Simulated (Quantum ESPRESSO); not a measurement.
# The Ni K edge of Ni₃Sn

Ni₃Sn, cubic, space group Fm3̄m (No. 225); a = 5.980 Å. The nearest neighbours of the Ni atom in question are four Sn at 2.59 Å and ten Ni at 2.59 to 2.99 Å. Quantum ESPRESSO's XSpectra gave the spectrum, with LDA and dipole transitions into the empty bands. One of the 16 atoms of the repeated cell carries a core hole, and the excited electron sits in the lowest empty state. The lines are broadened by a Lorentzian of 0.72 eV half width that widens to 1.75 eV at 25 eV.

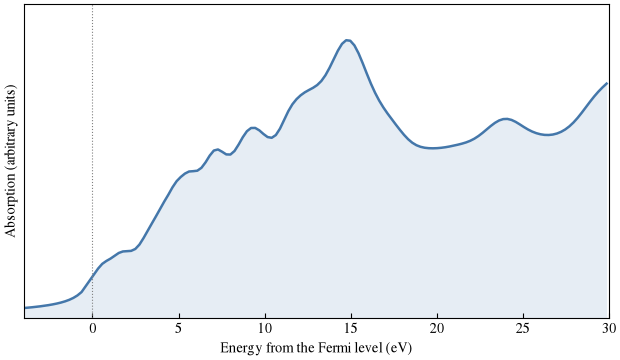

**At what energy does the curve first reach half of its greatest height?** At about 5.0 eV.

**Which states does this edge probe?** The dipole rule lets the 1s electron go into empty p states of the Ni atom alone.

**At what energy does the absorption peak in the range shown?** 14.8 eV above the Fermi level.

Quadrupole transitions into the 3d states, which add to the pre-edge, are left out. Only 6.0 Å part a hole from its images, so a larger cell could change the shape somewhat. The crystal has two inequivalent Ni sites; this is the curve of one of them, while a measurement adds them all. The run started from a magnetic order, but its moments vanished.

Unless a measurement is named, the values are calculated.

What the underlying runs cost (Ni3Sn, cutoff 47 Ry), all on 4 MPI ranks of Arm Neoverse V2, shared host:

| program | run | level | atoms | k-mesh | core hole | wall time |
| --- | --- | --- | --- | --- | --- | --- |
| Quantum ESPRESSO's pw.x | SCF | LDA, spin-polarised | 4 | 8×8×8 | – | 23 s |
| Quantum ESPRESSO's pw.x | SCF | LDA, spin-polarised | 16 | 4×4×4 | XCH | 3.2 min |
| Quantum ESPRESSO's xspectra.x | absorption spectrum | LDA | 16 | 4×4×4 | XCH | 1.9 min |

Each time is that of one step. Some steps read the files of earlier runs, which need not all be listed here.

[This study's Quantum ESPRESSO runs used version 7.5.]
